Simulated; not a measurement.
## Geometry relaxation of Ti$_{2}$O$_{3}$ (part 1 of 2)

System: Ti$_{2}$O$_{3}$ (10 atoms in the cell).
Method: DFT, PBE, plane-wave PAW, default files, scalar-relativistic, frozen cores, spin-polarised.

Its volume is 0.94 times that of the source entry. It belongs to a series of runs on one base structure; here: volume scaled by 0.94, ions relaxed. Figures and captions count atoms from 1; the log counts them from 0 in places.

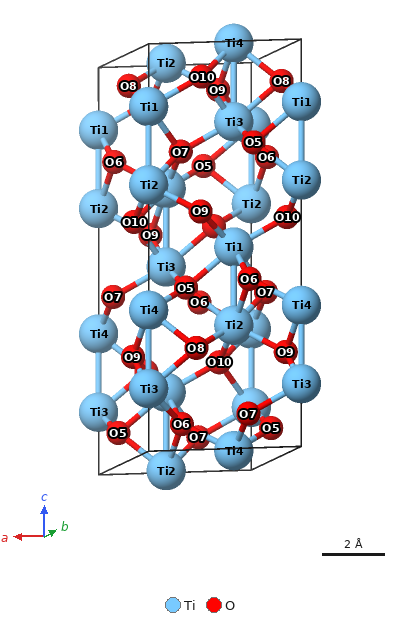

Figure 1. The starting structure (ball-and-stick view of the cell 3 times as large as that of the calculation, set on its symmetry axes, seen at an oblique angle; atoms are numbered from 1 in the order of the input).

Results in brief

```csv
quantity,value
outcome,converged
space group (tolerance 0.01 Å),R-3c (167)
electrons treated,84
free energy,−13416.9693 eV
Fermi energy,14.607 eV
net moment of the cell,0.00 μB
integrated absolute moment,0.00 μB
pressure,16.97 GPa
final volume,98.14 Å³
field gradient V_zz (10²¹ V/m²),"Ti −1.27, Ti −1.27, Ti −1.27, Ti −1.27, O −2.59, O −2.59, O −2.59, O −2.59 (the first 8 of 10 sites)"
"largest force (length of the vector) at the end, held atoms and coordinates included",0.001 eV/Å
final cell,"a = 5.322 Å, b = 5.322 Å, c = 5.322 Å, α = 56.57°, β = 56.57°, γ = 56.57°"
hardware,"4 threads of Intel Xeon (Granite Rapids), 64 GiB of memory available, shared host"
wall time,33 s (CPU time 2 min)
peak memory,1.1 GiB
```

Remarks

Warnings of the run: some starting moments were not kept; the SCF threshold is looser than advised for the printed stress. The cell is under a pressure of 17.0 GPa at this level, so it is not at its equilibrium volume.

The input
```yaml
crystal:
  lattice:
    - [2.5219455388, 1.4560459357, 4.4545012998]
    - [-2.5219455388, 1.4560459357, 4.4545012998]
    - [0.0, -2.9120918714, 4.4545012998]
  atoms:
    - { symbol: Ti, position: [0.846126049, 0.846126049, 0.846126049], spin: 1.0 }
    - { symbol: Ti, position: [0.653873951, 0.653873951, 0.653873951], spin: 1.0 }
    - { symbol: Ti, position: [0.153873951, 0.153873951, 0.153873951], spin: 1.0 }
    - { symbol: Ti, position: [0.346126049, 0.346126049, 0.346126049], spin: 1.0 }
    - { symbol: O, position: [0.0628171961, 0.4371828039, 0.75] }
    - { symbol: O, position: [0.75, 0.0628171961, 0.4371828039] }
    - { symbol: O, position: [0.4371828039, 0.75, 0.0628171961] }
    - { symbol: O, position: [0.9371828039, 0.5628171961, 0.25] }
    - { symbol: O, position: [0.25, 0.9371828039, 0.5628171961] }
    - { symbol: O, position: [0.5628171961, 0.25, 0.9371828039] }
magnetization:
  spin_polarized: true
kpoints:
  mp_grid: { grid: [9, 9, 9] }
scf:
  occupations: { method: fermi_dirac, width: 0.05 }
hamiltonian:
  xc: pbe
  pseudopotentials: { kind: paw, frozen_core: stored }
output:
  forces: true
  stress: true
  populations: true
  efg: { quadrupole_moments_barn: { Ti: 0.247, O: -0.02558 } }
  write_density: true
  write_potential: true
  elf: true
  volumetric_format: npy
relax:
  f_tol: 0.02
  max_steps: 60
```

Command:
```bash
dft run input.yaml --threads 4 --pin off --max-ram 8192MiB --backend cpu --events-out ev --progress --plain --runs-dir out
```

What the program printed
```
Warning: output.stress: scf.convergence.dr2_threshold = 1e-7 eV (the SCF's general default) is looser than the 1e-9 eV advised for a printed stress (1e-10 eV for each atom of the cell: 10). What an SCF threshold leaves in a stress goes as its square root, and in the free energy as the threshold itself, and one threshold admits the most on a small cell: of the crystals measured, under no hybrid functional and no lock of the moments, on runs that ended without the residual-converged pass, on stresses that held no estimate of that error, the worst erred by over 100 MPa in a component at 1e-7 eV an atom and by under 5 at 1e-10. Every solve of this run answers to scf.convergence.dr2_threshold, and the tensor of one is reported: a single SCF on the reported geometry and on this run's grids (its basis.xc_grid and basis.ecutrho_ratio typed), with scf.convergence.dr2_threshold at 1e-9 eV or tighter, prints it and tightens no other solve. Else set scf.convergence.dr2_threshold to 1e-9 eV or tighter. The threshold is an SCF's pass mark: one that does not reach it within its budget of iterations ends unconverged, or closes short of it on a stop that the run arms, and scf.convergence.dr2_threshold's page says what that costs each kind of run
Engine: dft, x86_64-unknown-linux-gnu
Pseudopotentials: kind: paw
Pseudopotential: Ti, paw, valence charge 12, recommended cutoff 420 eV (normal), Ti.paw
Pseudopotential: O, paw, valence charge 6, recommended cutoff 420 eV (normal), O.paw
Functional definition: PBE
  parameter kappa = 0.804
  parameter beta = 0.06672455060314922
  exchange = pbe_x(kappa = kappa, mu = beta*pi^2/3)
  correlation = pbe_c(beta = beta)
Crystal: 10 atoms, lattice volume = 98.143 Å³
Basis set: ecut = 420 eV, 1911 PW (Γ), exchange–correlation on 72×72×72 points (8 copies of the dense FFT grid, shifted against one another)
Bands: 54, of which v1, the nominal top of the filled ones, is band 42 counted from 1 (41 counted from 0)
Symmetry: 12 space group operations
Space group: R-3c (ITA 167), of the structure as read, at distance tolerance 4.6e-5 Å
Magnetic group: BNS 167.103 (UNI 1333), of the structure as read, at distance tolerance 4.6e-5 Å
k-points: 85 of 729
Non-local potential: Ti, projectors of the file, l = 0: 3, l = 1: 2, l = 2: 3, l = 3: 1
Non-local potential: O, projectors of the file, l = 0: 2, l = 1: 2, l = 2: 1
PAW form: soft (Blöchl's): semilocal exchange-correlation on the pseudo side does not see the compensation charge
PAW one-centre angular grid: Ti, 590 points (default); XC on 64 Gauss nodes
PAW one-centre angular grid: O, 110 points (default); XC on 64 Gauss nodes
Initial density: superposition of atomic densities (chi_scale 0.1, normalization cell, long waves kept (reshape's long-wave potential 0.00 eV rms))
Starting moments: Σ|m| = 4 μB on 4 of 10 sites
Initial wavefunctions: pseudopotential atomic-orbital guess
Functional: x = pbe(κ = 0.804, μ = 0.2195149727645171), c = pbe(β = 0.06672455060314922)
SCF iter   1: F=—  HF=-13415.882715 eV  |F-HF|=—  |Δ(HF+E_count)|=         —  Δρ=3.95e-2 (↑2.47e-2 ↓3.95e-2)  dr2=3.57e0  dr2_m=2.70e-1  M=2.308 μB ∫|m|=2.620 μB  β_m=0.30  ethr=3.10e-3  ⟨swp⟩=5.7  Hψ=34376  notcnv=0
Mixer restart at iter 1: flushing history
preconditioner: auto → Kerker (q_TF=auto, 2.658 Å⁻¹)  [metal: Δε(μ)=0.006 eV  Ē_g=10.959 eV  σ=0.050 eV  W_gap=0.03  n_scr=26 (ndim 8)  ℏωp=27.0 eV  f_vac=0.000  D(μ)=9.04/eV (n_scr^D=118)]
spin=Collinear: Kerker preconditioning applied to the charge; magnetization (m = ρ↑ − ρ↓) channel mixes plain (no charge-response kernel on spin).
SCF iter   2: F=—  HF=-13416.197432 eV  |F-HF|=—  |Δ(HF+E_count)|=   3.15e-1  Δρ=3.23e-2 (↑1.99e-2 ↓3.23e-2)  dr2=2.29e0  dr2_m=2.26e-1  M=1.995 μB ∫|m|=2.310 μB  β_m=0.61  ethr=3.10e-3  ⟨swp⟩=2.0  Hψ=12239  notcnv=0  defer=185
SCF iter   3: F=—  HF=-13416.768493 eV  |F-HF|=—  |Δ(HF+E_count)|=   5.71e-1  Δρ=1.17e-2 (↑1.17e-2 ↓1.08e-2)  dr2=2.37e-1  dr2_m=7.90e-2  M=0.749 μB ∫|m|=1.017 μB  β_m=0.81  ethr=2.73e-3  ⟨swp⟩=2.8  Hψ=14760  notcnv=0  defer=185
SCF iter   4: F=—  HF=-13416.960076 eV  |F-HF|=—  |Δ(HF+E_count)|=         —  Δρ=5.99e-3 (↑3.86e-3 ↓5.99e-3)  dr2=2.61e-2  dr2_m=1.59e-2  M=0.085 μB ∫|m|=0.186 μB  β_m=0.81  ethr=2.82e-4  ⟨swp⟩=2.4  Hψ=16787  notcnv=0  defer=172
Mixer restart at iter 4: flushing history
SCF iter   5: F=—  HF=-13416.959750 eV  |F-HF|=—  |Δ(HF+E_count)|=   3.25e-4  Δρ=3.39e-3 (↑3.39e-3 ↓1.58e-3)  dr2=1.33e-2  dr2_m=2.76e-3  M=0.038 μB ∫|m|=0.089 μB  β_m=0.86  ethr=3.10e-5  ⟨swp⟩=2.2  Hψ=15797  notcnv=0  defer=140
SCF iter   6: F=—  HF=-13416.962940 eV  |F-HF|=—  |Δ(HF+E_count)|=   3.19e-3  Δρ=1.75e-3 (↑8.23e-4 ↓1.75e-3)  dr2=4.96e-3  dr2_m=5.33e-4  M=0.017 μB ∫|m|=0.043 μB  β_m=0.85  ethr=1.58e-5  ⟨swp⟩=2.0  Hψ=15608  notcnv=0  defer=130
SCF iter   7: F=—  HF=-13416.963642 eV  |F-HF|=—  |Δ(HF+E_count)|=   7.02e-4  Δρ=2.54e-4 (↑2.54e-4 ↓2.37e-4)  dr2=4.64e-4  dr2_m=7.52e-6  M=0.000 μB ∫|m|=0.005 μB  β_m=0.93  ethr=5.91e-6  ⟨swp⟩=2.0  Hψ=13725  notcnv=0  defer=124
SCF iter   8: F=—  HF=-13416.963767 eV  |F-HF|=—  |Δ(HF+E_count)|=   1.25e-4  Δρ=1.37e-4 (↑6.95e-5 ↓1.37e-4)  dr2=2.92e-5  dr2_m=2.91e-6  M=-0.001 μB ∫|m|=0.004 μB  β_m=0.94  ethr=5.52e-7  ⟨swp⟩=2.0  Hψ=13887  notcnv=0  defer=124
SCF iter   9: F=—  HF=-13416.963782 eV  |F-HF|=—  |Δ(HF+E_count)|=   1.48e-5  Δρ=4.94e-5 (↑2.08e-5 ↓4.94e-5)  dr2=3.06e-6  dr2_m=6.03e-7  M=-0.000 μB ∫|m|=0.002 μB  β_m=0.97  ethr=3.47e-8  ⟨swp⟩=2.7  Hψ=18495  notcnv=0  defer=124
SCF iter  10: F=—  HF=-13416.963782 eV  |F-HF|=—  |Δ(HF+E_count)|=   7.36e-7  Δρ=1.37e-5 (↑1.37e-5 ↓1.09e-5)  dr2=4.85e-7  dr2_m=1.08e-8  M=-0.000 μB ∫|m|=0.000 μB  β_m=0.98  ethr=3.64e-9  ⟨swp⟩=2.0  Hψ=13108  notcnv=0  defer=124
SCF iter  11: F=-13416.963783 eV  HF=-13416.963783 eV  |F-HF|=1.49e-8  |Δ(HF+E_count)|=   2.31e-7  Δρ=3.51e-6 (↑3.51e-6 ↓2.61e-6)  dr2=3.07e-8  dr2_m=1.39e-9  M=-0.000 μB ∫|m|=0.000 μB  ethr=5.77e-10  ⟨swp⟩=6.0  Hψ=54114  notcnv=0
WARN: the starting moments were not kept: the SCF closed with an absolute magnetisation of 1.3e-4 μB, where they sum to 4 μB in size (4 sites). That is at most 0.1 of that sum. Measured as dr2_m measures the in/out step, that magnetisation stands 1.6e-9 eV from none, at or under the dr2_threshold of 1.0e-5 eV: it is no larger than a step whose dr2_m would equal this threshold. The system may hold no moment; this SCF shows only that its start led to no more than that. To try another start: raise the starting moments (crystal.atoms[].spin, magnetization.per_species, magnetization.initial_magnetization, or on a non-collinear deck that types none of these the spinor_matrix: blocks that start its atoms; where the total moment is fixed, keep their sum and leave initial_magnetization as it is; typed ones take the place of any that the run laid by itself, positive ones on a crystal's lanthanoids without a Hubbard term where scf.initial_density.shell_occupations: [] is typed) or, if the notice of its spin-set hold's release reads "site moments contracting" or "site moments show no strong build", lengthen the hold (scf.mixing.spin_hold: { on: { confirm: 4 } }). Each may lead to a state that holds a moment. A second SCF, from the converged charge density, with the starting moments and any scf.initial_density.shell_occupations laid on it anew, would have followed, and was not run: the deck does not ask for one (magnetization.retry_lost_moments is false, the default). To let it run, set magnetization.retry_lost_moments: true and run the deck again, where that key's refused combinations let it; where memory then withholds it, that run's warning says so.
SCF 1 converged in 11 iterations: F = -13416.963783 eV  dr2 = 3.07e-8
  greatest PAW one-centre occupation: 0.999 electrons in one spin orbital (limit 2), on the Ti atom at site 3 (counted from 0), in its partial waves of l = 0
relax step   1: F+E_penalty+E_count = -13416.96378270 eV  Δ(F+E_penalty+E_count) = +0.000e0 eV  max|allowed force component| = 1.533e-1 eV/Å  Δτ_max = 0.0000 Å  (11 SCF iters, dr2 threshold 1.00e-5 eV, accepted)
Initial density: handed on by an earlier stage of this run
Starting moments: Σ|m| = 4 μB on 4 of 10 sites; this step starts from the density that it was given
Initial wavefunctions: those handed on with the density
iter 1 solved again at ethr=1.45e-7 eV; its pass at ethr=3.10e-3 eV (dr2=1.22e-4 eV) is discarded
SCF iter   1: F=—  HF=-13416.966677 eV  |F-HF|=—  |Δ(HF+E_count)|=         —  Δρ=2.31e-4 (↑2.31e-4 ↓2.17e-4)  dr2=1.27e-4  dr2_m=1.31e-6  M=-0.000 μB ∫|m|=0.000 μB  β_m=0.65  ethr=1.45e-7  ⟨swp⟩=2.0  Hψ=25859  notcnv=0
preconditioner: auto → Kerker (q_TF=auto, 2.378 Å⁻¹)  [metal: Δε(μ)=0.038 eV  Ē_g=10.534 eV  σ=0.050 eV  W_gap=0.19  n_scr=20 (ndim 8)  ℏωp=27.0 eV  f_vac=0.012  D(μ)=2.77/eV (n_scr^D=14)]
spin=Collinear: Kerker preconditioning applied to the charge; magnetization (m = ρ↑ − ρ↓) channel mixes plain (no charge-response kernel on spin).
SCF iter   2: F=—  HF=-13416.966661 eV  |F-HF|=—  |Δ(HF+E_count)|=   1.63e-5  Δρ=1.03e-4 (↑1.03e-4 ↓1.02e-4)  dr2=3.36e-5  dr2_m=2.14e-7  M=-0.000 μB ∫|m|=0.000 μB  β_m=0.65  ethr=1.45e-7  ⟨swp⟩=2.0  Hψ=11717  notcnv=0
SCF iter   3: F=—  HF=-13416.966660 eV  |F-HF|=—  |Δ(HF+E_count)|=   9.70e-7  Δρ=3.08e-5 (↑3.07e-5 ↓3.08e-5)  dr2=4.11e-6  dr2_m=3.07e-9  M=-0.000 μB ∫|m|=0.000 μB  β_m=0.69  ethr=4.00e-8  ⟨swp⟩=2.0  Hψ=12537  notcnv=0
iter 4 did not close the SCF: its close was put off for a magnetic moment that had not settled (scf_convergence_deferred on its scf_iter line)
SCF iter   4: F=-13416.966659 eV  HF=-13416.966659 eV  |F-HF|=3.24e-8  |Δ(HF+E_count)|=   7.91e-7  Δρ=9.26e-6 (↑9.26e-6 ↓9.26e-6)  dr2=3.65e-7  dr2_m=1.80e-9  M=-0.000 μB ∫|m|=0.000 μB  β_m=0.84  ethr=1.75e-9  ⟨swp⟩=6.9  Hψ=56399  notcnv=0
SCF iter   5: F=-13416.966659 eV  HF=-13416.966659 eV  |F-HF|=9.71e-9  |Δ(HF+E_count)|=   1.62e-8  Δρ=3.57e-6 (↑3.57e-6 ↓3.52e-6)  dr2=5.34e-8  dr2_m=8.21e-12  M=-0.000 μB ∫|m|=0.000 μB  ethr=4.35e-10  ⟨swp⟩=6.1  Hψ=54004  notcnv=0
the starting moments were not kept: the SCF closed with an absolute magnetisation of 2.4e-6 μB, where they sum to 4 μB in size (4 sites). That is at most 0.1 of that sum. Measured as dr2_m measures the in/out step, that magnetisation stands 5.9e-13 eV from none, at or under the dr2_threshold of 1.5e-6 eV: it is no larger than a step whose dr2_m would equal this threshold.
SCF 2 converged in 5 iterations: F = -13416.966659 eV  dr2 = 5.34e-8
relax step   2: F+E_penalty+E_count = -13416.96665879 eV  Δ(F+E_penalty+E_count) = -2.876e-3 eV  max|allowed force component| = 1.161e-1 eV/Å  Δτ_max = 0.0037 Å  (5 SCF iters, dr2 threshold 1.47e-6 eV, accepted)
SCF iter   1: F=—  HF=-13416.969327 eV  |F-HF|=—  |Δ(HF+E_count)|=         —  Δρ=5.48e-4 (↑5.48e-4 ↓4.96e-4)  dr2=7.48e-4  dr2_m=6.89e-5  M=-0.000 μB ∫|m|=0.002 μB  β_m=0.65  ethr=4.67e-6  ⟨swp⟩=2.0  Hψ=18531  notcnv=0
preconditioner: auto → Kerker (q_TF=auto, 2.378 Å⁻¹)  [metal: Δε(μ)=0.007 eV  Ē_g=10.529 eV  σ=0.050 eV  W_gap=0.03  n_scr=20 (ndim 8)  ℏωp=27.0 eV  f_vac=0.012  D(μ)=2.84/eV (n_scr^D=14)]
spin=Collinear: Kerker preconditioning applied to the charge; magnetization (m = ρ↑ − ρ↓) channel mixes plain (no charge-response kernel on spin).
SCF iter   2: F=—  HF=-13416.969206 eV  |F-HF|=—  |Δ(HF+E_count)|=   1.21e-4  Δρ=2.36e-4 (↑2.36e-4 ↓2.31e-4)  dr2=2.06e-4  dr2_m=1.13e-5  M=-0.000 μB ∫|m|=0.001 μB  β_m=0.65  ethr=8.91e-7  ⟨swp⟩=2.5  Hψ=14167  notcnv=0
SCF iter   3: F=—  HF=-13416.969172 eV  |F-HF|=—  |Δ(HF+E_count)|=   3.40e-5  Δρ=5.87e-5 (↑5.75e-5 ↓5.87e-5)  dr2=1.72e-5  dr2_m=1.03e-8  M=-0.000 μB ∫|m|=0.000 μB  β_m=0.66  ethr=2.45e-7  ⟨swp⟩=2.0  Hψ=12570  notcnv=0
SCF iter   4: F=—  HF=-13416.969168 eV  |F-HF|=—  |Δ(HF+E_count)|=   4.16e-6  Δρ=2.53e-5 (↑2.38e-5 ↓2.53e-5)  dr2=2.42e-6  dr2_m=8.42e-8  M=0.000 μB ∫|m|=0.000 μB  β_m=0.83  ethr=2.04e-8  ⟨swp⟩=2.0  Hψ=12546  notcnv=0
SCF iter   5: F=-13416.969168 eV  HF=-13416.969169 eV  |F-HF|=4.98e-8  |Δ(HF+E_count)|=   3.56e-7  Δρ=7.95e-6 (↑7.95e-6 ↓7.91e-6)  dr2=2.73e-7  dr2_m=1.89e-10  M=0.000 μB ∫|m|=0.000 μB  ethr=1.00e-9  ⟨swp⟩=6.8  Hψ=55313  notcnv=0
the starting moments were not kept: the SCF closed with an absolute magnetisation of 8.4e-6 μB, where they sum to 4 μB in size (4 sites). That is at most 0.1 of that sum. Measured as dr2_m measures the in/out step, that magnetisation stands 8.1e-12 eV from none, at or under the dr2_threshold of 8.4e-7 eV: it is no larger than a step whose dr2_m would equal this threshold.
SCF 3 converged in 5 iterations: F = -13416.969168 eV  dr2 = 2.73e-7
  greatest PAW one-centre occupation: 0.999 electrons in one spin orbital (limit 2), on the Ti atom at site 2 (counted from 0), in its partial waves of l = 0
relax step   3: F+E_penalty+E_count = -13416.96916847 eV  Δ(F+E_penalty+E_count) = -2.510e-3 eV  max|allowed force component| = 2.457e-2 eV/Å  Δτ_max = 0.0060 Å  (5 SCF iters, dr2 threshold 8.43e-7 eV, accepted)
SCF iter   1: F=—  HF=-13416.969242 eV  |F-HF|=—  |Δ(HF+E_count)|=         —  Δρ=3.32e-4 (↑2.86e-4 ↓3.32e-4)  dr2=1.42e-4  dr2_m=4.27e-5  M=-0.000 μB ∫|m|=0.002 μB  β_m=0.65  ethr=8.23e-7  ⟨swp⟩=2.0  Hψ=16544  notcnv=0
preconditioner: auto → Kerker (q_TF=auto, 2.378 Å⁻¹)  [metal: Δε(μ)=0.010 eV  Ē_g=10.531 eV  σ=0.050 eV  W_gap=0.05  n_scr=20 (ndim 8)  ℏωp=27.0 eV  f_vac=0.012  D(μ)=2.88/eV (n_scr^D=14)]
spin=Collinear: Kerker preconditioning applied to the charge; magnetization (m = ρ↑ − ρ↓) channel mixes plain (no charge-response kernel on spin).
SCF iter   2: F=—  HF=-13416.969269 eV  |F-HF|=—  |Δ(HF+E_count)|=   2.62e-5  Δρ=1.40e-4 (↑1.26e-4 ↓1.40e-4)  dr2=3.63e-5  dr2_m=7.01e-6  M=-0.000 μB ∫|m|=0.001 μB  β_m=0.65  ethr=1.68e-7  ⟨swp⟩=1.8  Hψ=13301  notcnv=0
SCF iter   3: F=—  HF=-13416.969268 eV  |F-HF|=—  |Δ(HF+E_count)|=   4.35e-7  Δρ=1.98e-5 (↑1.76e-5 ↓1.98e-5)  dr2=1.21e-6  dr2_m=3.76e-8  M=-0.000 μB ∫|m|=0.000 μB  β_m=0.82  ethr=4.32e-8  ⟨swp⟩=2.0  Hψ=13680  notcnv=0
SCF iter   4: F=—  HF=-13416.969268 eV  |F-HF|=—  |Δ(HF+E_count)|=   7.86e-8  Δρ=5.42e-6 (↑5.02e-6 ↓5.42e-6)  dr2=1.12e-7  dr2_m=1.41e-9  M=0.000 μB ∫|m|=0.000 μB  β_m=0.85  ethr=1.44e-9  ⟨swp⟩=2.1  Hψ=12978  notcnv=0
SCF iter   5: F=-13416.969268 eV  HF=-13416.969268 eV  |F-HF|=2.58e-8  |Δ(HF+E_count)|=   1.76e-8  Δρ=3.23e-6 (↑3.22e-6 ↓3.23e-6)  dr2=4.43e-8  dr2_m=1.45e-11  M=0.000 μB ∫|m|=0.000 μB  ethr=1.19e-10  ⟨swp⟩=6.0  Hψ=52210  notcnv=0
the starting moments were not kept: the SCF closed with an absolute magnetisation of 3.2e-6 μB, where they sum to 4 μB in size (4 sites). That is at most 0.1 of that sum. Measured as dr2_m measures the in/out step, that magnetisation stands 1.4e-12 eV from none, at or under the dr2_threshold of 1.0e-7 eV: it is no larger than a step whose dr2_m would equal this threshold.
SCF 4 converged in 5 iterations: F = -13416.969268 eV  dr2 = 4.43e-8
relax step   4: F+E_penalty+E_count = -13416.96926820 eV  Δ(F+E_penalty+E_count) = -9.973e-5 eV  max|allowed force component| = 8.604e-4 eV/Å  Δτ_max = 0.0022 Å  (5 SCF iters, accepted)
```

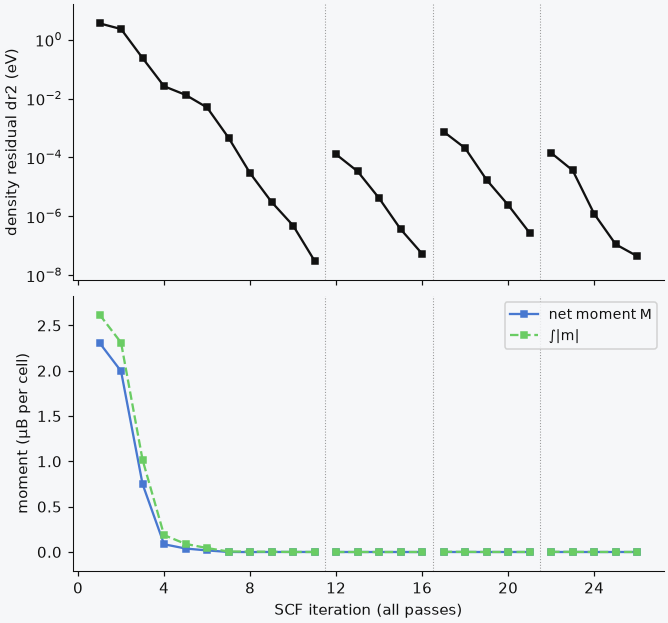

Figure 2. Convergence of the self-consistent field: density residual dr2 and magnetic moment against the SCF iteration. The dotted lines part the SCF passes of the relaxation: geometry steps, rejected trials and re-solves on a re-selected basis. The passes take 11, 5, 5 and 5 iterations. The net moment goes from 2.3 to 0.0 μB per cell, and ∫|m| falls to zero.

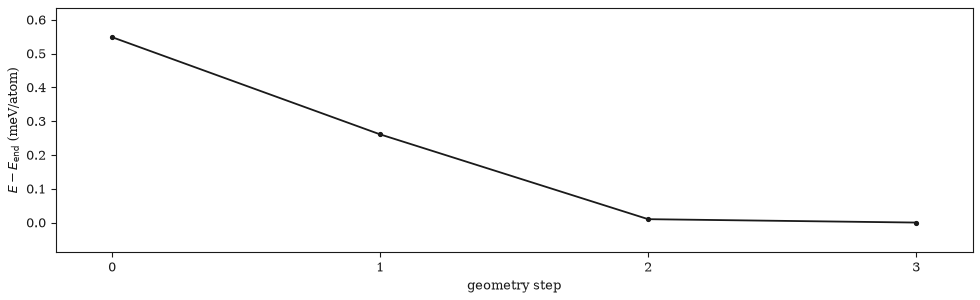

Figure 3. Progress of the relaxation, step by step (the first geometry is step 0 here and step 1 in the log). The energy falls by 0.5 meV per atom in 3 geometry steps. The largest force component goes from 0.15 to 0.00086 eV/Å. The largest moves, 0.009 Å, are those of O5, O6, O7, O8, O9 and O10. Largest moves by element: O 0.009 Å, Ti 0.005 Å. The cell doesn't change. Distances before and after: Ti1–Ti2 2.569 → 2.580 Å, Ti1–O5 2.035 → 2.045 Å, Ti1–O10 1.975 → 1.968 Å. The space group stays R-3c (No. 167). (Atoms are counted from 1 in the order of the input.)

```
NSCF: frozen V_eff on 85 k-points
the band table was solved once a step of the walk had ended and its energy, with any forces and stress, was formed, with the checks that follow a solve (34302 applications of the Hamiltonian). They found nothing against the state; the energy, forces and stress were not computed again (output.eigenvalues in the input reference)
SCF converged after 5 iterations
Magnetization: 0.0000 μB (42.0000 up, 42.0000 down)
Absolute magnetization: 0.0000 μB (∫|ρ↑−ρ↓|, with the PAW one-centre terms)
Spin contamination: 0.0000 ħ² per cell (⟨S²⟩ above its minimum at these occupations)
Per-site moments (μB) at R_I (Å): [(2.406004869224244e-7, 0.8118541822471065), (2.406004871234303e-7, 0.8118541822471061), (2.406004869383819e-7, 0.8118541822471064), (2.40600487020956e-7, 0.811854182247106), (4.4140725662965805e-8, 0.8118541822471064), (4.4140725619494334e-8, 0.811854182247106), (4.414072569845758e-8, 0.8118541822471064), (4.4140725799937895e-8, 0.8118541822471061), (4.4140725649514565e-8, 0.8118541822471063), (4.4140725625994776e-8, 0.8118541822471064)]
Free energy (F): -13416.969268 eV
Harris-Foulkes:  -13416.969268 eV  (|F-HF|=2.58e-8)
Internal energy: -13416.942951 eV  (E = F + TS)
E sigma→0 (E₀):  -13416.956110 eV
```
